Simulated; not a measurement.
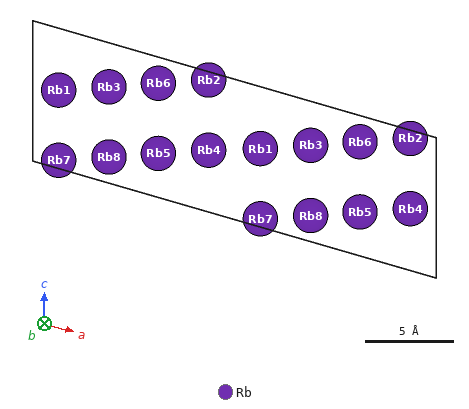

**Figure 1.** The structure as given in the input (spheres-only view of the cell 2 times as large as that of the calculation, set on its symmetry axes, along the b axis; atoms are numbered from 1 in the order of the input).

## Single-point calculation, with input and output: Rb (charge −0.5)

- system: Rb (8 atoms in the cell, total charge −0.5)
- method: DFT r2SCAN, scalar-relativistic, plane waves, PAW, no spin polarisation

The structure derives from a Materials Project entry. Figures and captions count atoms from 1; the log counts them from 0 in places.

### Input
```yaml
crystal:
  lattice:
    - [0.0, 7.839478, 0.0]
    - [-2.229886, 0.0, 7.689872]
    - [11.978369, -3.919739, 0.0]
  atoms:
    - { symbol: Rb, position: [0.300569, 0.559181, 0.128208] }
    - { symbol: Rb, position: [0.172361, 0.940819, 0.871792] }
    - { symbol: Rb, position: [0.914429, 0.686205, 0.377622] }
    - { symbol: Rb, position: [0.699431, 0.440819, 0.871792] }
    - { symbol: Rb, position: [0.085571, 0.313795, 0.622378] }
    - { symbol: Rb, position: [0.536807, 0.813795, 0.622378] }
    - { symbol: Rb, position: [0.827639, 0.059181, 0.128208] }
    - { symbol: Rb, position: [0.463193, 0.186205, 0.377622] }
total_charge: -0.5
basis:
  ecutwfc: 500
  fft_grid_basis: typed
kpoints:
  mp_grid: { grid: [6, 6, 6] }
hamiltonian:
  xc: r2scan
  pseudopotentials: { kind: paw }
scf:
  occupations: { method: gaussian, width: 0.05 }
output:
  forces: true
  stress: true
  eigenvalues: true
  bader: true
  write_density: true
  volumetric_format: npy
```

Command:
```bash
dft run input.yaml --threads 2 --pin off --max-ram 4096MiB --backend cpu --events-out ev --progress --plain --runs-dir out
```

### What the program printed
```
Engine: dft, aarch64-unknown-linux-gnu
Pseudopotentials: kind: paw
Pseudopotential: Rb, paw, valence charge 9, recommended cutoff 500 eV (meta_gga), Rb.paw
Functional definition: r2SCAN
  parameter k0 = 0.174
  parameter k1 = 0.065
  parameter a1 = 4.9479
  exchange = r2scan_x(k0 = k0, k1 = k1, a1 = a1)
  correlation = r2scan_c
Crystal: 8 atoms, lattice volume = 722.111 Å³
Basis set: ecut = 500 eV, 18357 PW (Γ), exchange–correlation on 240×240×384 points (64 copies of the dense FFT grid, shifted against one another)
Bands: 45, of which v1, the nominal top of the filled ones, is band 36 counted from 1 (35 counted from 0)
Symmetry: 4 space group operations
Space group: C2/c (ITA 15), of the structure as read, at distance tolerance 9.0e-5 Å
k-points: 68 of 216
Non-local potential: Rb, projectors of the file, l = 0: 3, l = 1: 2, l = 2: 2
PAW form: soft (Blöchl's): semilocal exchange-correlation on the pseudo side does not see the compensation charge
PAW frozen core: Rb, regenerated for the run's functional (the file was generated under x = pbe(κ = 0.804, μ = 0.2195149727645171), c = pbe(β = 0.06672455060314922))
PAW one-centre angular grid: Rb, 302 points (default); XC on 160 Gauss nodes
Initial density: superposition of atomic densities (neutral atoms scaled as one to the charged cell's electrons: chi_scale 0, normalization atom), corrected by the library's trained network
Initial wavefunctions: pseudopotential atomic-orbital guess
Functional: x = r2scan, c = r2scan; τ floored in thin density (d = 2e-4 eV/Å³)
SCF iter   1: F=—  HF=-26222.968671 eV  |F-HF|=—  |Δ(HF+E_count)|=         —  Δρ=4.42e-3  dr2=2.49e-1  dr2_τ=1.07e-2  ethr=1.77e-3  ⟨swp⟩=17.2  Hψ=16344  notcnv=0
preconditioner: auto → Kerker (q_TF=auto, 1.860 Å⁻¹)  [metal: Δε(μ)=0.010 eV  Ē_g=1.757 eV  σ=0.050 eV  W_gap=0.11  n_scr=78 (ndim 8)  ℏωp=4.0 eV  f_vac=0.000  D(μ)=7.87/eV (n_scr^D=32)]
SCF iter   2: F=—  HF=-26222.916386 eV  |F-HF|=—  |Δ(HF+E_count)|=   5.23e-2  Δρ=2.37e-3  dr2=9.36e-2  dr2_τ=1.62e-3  ethr=3.44e-4  ⟨swp⟩=3.4  Hψ=5740  notcnv=0  defer=168
SCF iter   3: F=—  HF=-26222.895523 eV  |F-HF|=—  |Δ(HF+E_count)|=   2.09e-2  Δρ=8.04e-4  dr2=1.04e-2  dr2_τ=2.56e-4  ethr=1.29e-4  ⟨swp⟩=2.3  Hψ=5282  notcnv=0  defer=168
SCF iter   4: F=—  HF=-26222.896890 eV  |F-HF|=—  |Δ(HF+E_count)|=   1.37e-3  Δρ=2.24e-4  dr2=3.39e-4  dr2_τ=2.71e-4  ethr=1.44e-5  ⟨swp⟩=2.0  Hψ=5136  notcnv=0  defer=168
SCF iter   5: F=—  HF=-26222.897113 eV  |F-HF|=—  |Δ(HF+E_count)|=   2.24e-4  Δρ=5.25e-5  dr2=5.09e-5  dr2_τ=1.80e-6  ethr=4.68e-7  ⟨swp⟩=2.1  Hψ=4820  notcnv=0  defer=168
SCF iter   6: F=—  HF=-26222.897131 eV  |F-HF|=—  |Δ(HF+E_count)|=   1.75e-5  Δρ=1.73e-5  dr2=8.56e-6  dr2_τ=1.02e-7  ethr=7.02e-8  ⟨swp⟩=3.0  Hψ=5515  notcnv=0  defer=168
SCF iter   7: F=—  HF=-26222.897133 eV  |F-HF|=—  |Δ(HF+E_count)|=   2.31e-6  Δρ=6.17e-6  dr2=5.88e-7  dr2_τ=1.09e-8  ethr=1.18e-8  ⟨swp⟩=2.3  Hψ=4773  notcnv=0  defer=168
SCF iter   8: F=-26222.897134 eV  HF=-26222.897134 eV  |F-HF|=1.36e-8  |Δ(HF+E_count)|=   5.11e-7  Δρ=1.28e-6  dr2=3.23e-8  dr2_τ=1.30e-9  ethr=1.38e-10  ⟨swp⟩=15.8  Hψ=17972  notcnv=0
SCF 1 converged in 8 iterations: F = -26222.897134 eV  dr2 = 3.23e-8
  greatest PAW one-centre occupation: 0.975 electrons in one spin orbital (limit 2), on the Rb atom at site 7 (counted from 0), in its partial waves of l = 0
```

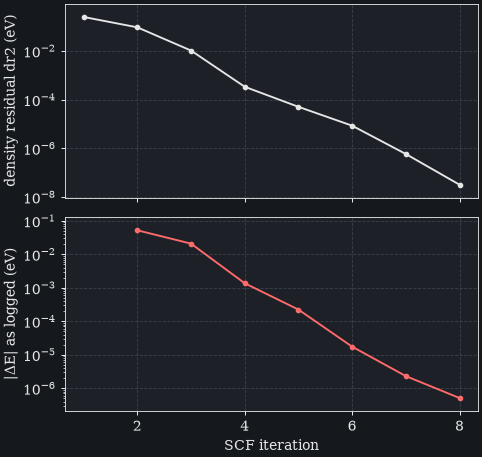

**Figure 2.** Convergence of the self-consistent field: density residual dr2 and size of the energy change against the SCF iteration. The residual falls at every step.

```
SCF converged after 8 iterations
Free energy (F): -26222.897134 eV
Harris-Foulkes:  -26222.897134 eV  (|F-HF|=1.36e-8)
Internal energy: -26222.887221 eV  (E = F + TS)
E sigma→0 (E₀):  -26222.892178 eV
Entropy (-TS):   -0.009912 eV (-1.239 meV/atom)
Fermi energy:    2.041766 eV
--- Per-component energies (eV) ---
  E_band       = -996.815969
  E_kinetic    = 1533.447831
  E_local      = -5656.047956  (includes V_loc(G=0)·N_el)
  E_nonlocal   = 1381.239002
  E_hartree    = 1586.268420
  E_xc         = -987.094076
  E_vxc        = -1193.777935  (∫ρ·V_xc dr)
  E_paw        = -21078.780226  (= ΣΔE_a)
  E_vpaw       = -300.383218  (= ΣTr[D̂ρ^β])
  E_aug_tail   = -0.000003  (compensation charges beyond the density's cutoff)
  E_vtau       = 66.170046  (kinetic-family band-sum trace: ∫τ·v_τ [+ j·A + Jᵃ·Aᵃ] dr)
  E_ewald      = -3000.744793
  E_core_change = -1.175419  (= ΣΔE_core)
  E_smearing   = -0.009912  (= −TS)
  E_closure    = 0.000000  (closes the sum)
  E_deformation_potential = -2.667368  (in the stress; not in F)
  Σ components = -26222.897134   (vs F -26222.897134, Δ=0.00e0)
--- Forces (eV/Å), atoms counted from 1 ---
  atom   1  Rb    -0.01540171     0.03257125     0.01060691
  atom   2  Rb     0.01540171     0.03257125    -0.01060691
  atom   3  Rb    -0.00955334     0.03415800     0.00066433
  atom   4  Rb     0.01540171    -0.03257125    -0.01060691
  atom   5  Rb     0.00955334    -0.03415800    -0.00066433
  atom   6  Rb     0.00955334     0.03415800    -0.00066433
  atom   7  Rb    -0.01540171    -0.03257125     0.01060691
  atom   8  Rb    -0.00955334    -0.03415800     0.00066433
  max |Σ_I F_I| component: 1.39e-17 eV/Å
--- Stress (GPa, compression-positive) ---
        0.078298       0.000000      -0.086345
        0.000000       0.081765       0.000000
       -0.086345       0.000000      -0.066999
  P = ⅓ Tr σ = 0.0310 GPa (0.310 kbar)
--- Band table (eV; the first three rows and the last of 68) ---
  k-point 0: bands = ["-28.1031", "-28.0992", "-28.0987", "-28.0987", "-28.0980", "-28.0965", "-28.0962", "-28.0937", "-11.6747", "-11.6687", "-11.6683", "-11.6614", "-11.6557", "-11.6547", "-11.6308", "-11.6303", "-11.6279", "-11.6197", "-11.6186", "-11.6143", "-11.6123", "-11.6116", "-11.6066", "-11.6051", "-11.6049", "-11.5962", "-11.5942", "-11.5910", "-11.5904", "-11.5756", "-11.5754", "-11.5750", "-0.1442", "1.2588", "1.2611", "2.6306", "2.6405", "2.7271", "2.7479", "2.8704", "2.8736", "2.9168", "2.9398", "3.2464", "3.3382"]
  k-point 1: bands = ["-28.1029", "-28.0995", "-28.0992", "-28.0987", "-28.0973", "-28.0965", "-28.0962", "-28.0938", "-11.6791", "-11.6737", "-11.6643", "-11.6548", "-11.6537", "-11.6514", "-11.6396", "-11.6283", "-11.6258", "-11.6202", "-11.6187", "-11.6156", "-11.6123", "-11.6121", "-11.6073", "-11.6040", "-11.6029", "-11.6015", "-11.5977", "-11.5857", "-11.5846", "-11.5773", "-11.5767", "-11.5765", "-0.1018", "0.8584", "1.7008", "2.4686", "2.5426", "2.7568", "2.8176", "2.8492", "2.9725", "3.0414", "3.0553", "3.1746", "3.3699"]
  k-point 2: bands = ["-28.1026", "-28.1005", "-28.0992", "-28.0987", "-28.0965", "-28.0965", "-28.0962", "-28.0940", "-11.6836", "-11.6785", "-11.6600", "-11.6506", "-11.6488", "-11.6435", "-11.6403", "-11.6339", "-11.6265", "-11.6229", "-11.6189", "-11.6178", "-11.6153", "-11.6130", "-11.6103", "-11.6062", "-11.6039", "-11.5943", "-11.5909", "-11.5849", "-11.5802", "-11.5800", "-11.5800", "-11.5791", "0.0242", "0.5119", "2.1573", "2.3535", "2.4183", "2.6996", "2.8027", "2.9514", "2.9904", "3.1723", "3.1910", "3.2711", "3.4644"]
  k-point 67: bands = ["-28.0998", "-28.0998", "-28.0988", "-28.0988", "-28.0972", "-28.0971", "-28.0962", "-28.0962", "-11.6876", "-11.6823", "-11.6712", "-11.6656", "-11.6557", "-11.6464", "-11.6429", "-11.6350", "-11.6166", "-11.6151", "-11.6122", "-11.6109", "-11.6090", "-11.6050", "-11.6039", "-11.6022", "-11.6002", "-11.5989", "-11.5973", "-11.5927", "-11.5826", "-11.5799", "-11.5774", "-11.5756", "1.3500", "1.3847", "1.4366", "1.5049", "1.7946", "1.9191", "2.0450", "2.1846", "2.7779", "2.9856", "3.1351", "3.3335", "3.9024"]
--- Bader charges: 8 sites ---
  site symbol  charge [e]  shift [e] shared [e]
     0     Rb      0.0074     0.0000    -0.0106
     1     Rb      0.0074     0.0000    -0.0106
     2     Rb     -0.1143     0.0000    -0.1144
     3     Rb      0.0074     0.0000    -0.0106
     4     Rb     -0.1143     0.0000    -0.1144
     5     Rb     -0.1143     0.0000    -0.1144
     6     Rb      0.0074     0.0000    -0.0106
     7     Rb     -0.1143     0.0000    -0.1144
  maxima off the nuclei: 2, with 0.0725 electrons
  on the straight line to a nucleus their density falls by 2.3e-3 of itself; PAW files or a low cutoff
  can make one that falls by little (a run on other files and one at a higher cutoff tell): if they did, read the shared
  charge, to which what the maxima have on the atom's side is counted
  estimated error of the sums over rays = 4.3e-4 e
```

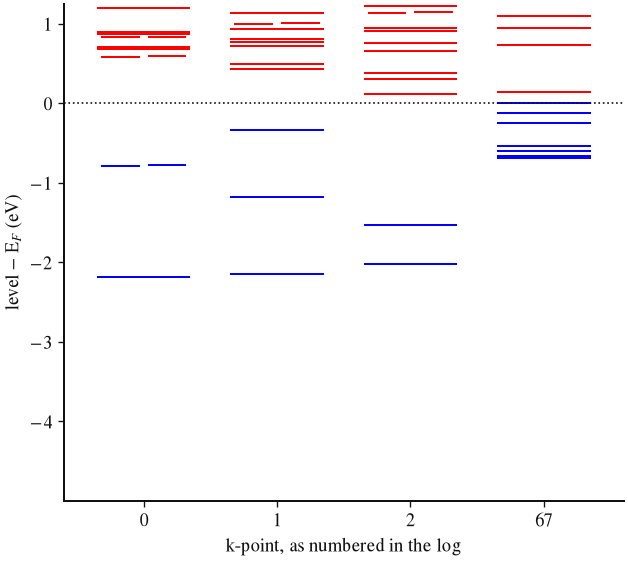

**Figure 3.** Kohn–Sham levels near the Fermi level (dotted) at the few k-points that the log prints; levels within 0.02 eV of each other stand side by side. The system is metallic on the full mesh.

### Summary

| quantity | value |
| --- | --- |
| outcome | converged |
| space group (tolerance 0.01 Å) | C2/c (15) |
| electrons treated | 72.500 |
| free energy | −26222.8971 eV |
| Fermi energy | 2.042 eV |
| gap on the k-point mesh | none (metallic) |
| pressure | 0.03 GPa |
| largest force (length of the vector) | 0.038 eV/Å |
| hardware | 2 threads of Arm Neoverse N1, 98 GiB of memory available, shared host |
| wall time | 5.9 min (CPU time 12 min) |
| peak memory | 3.2 GiB |
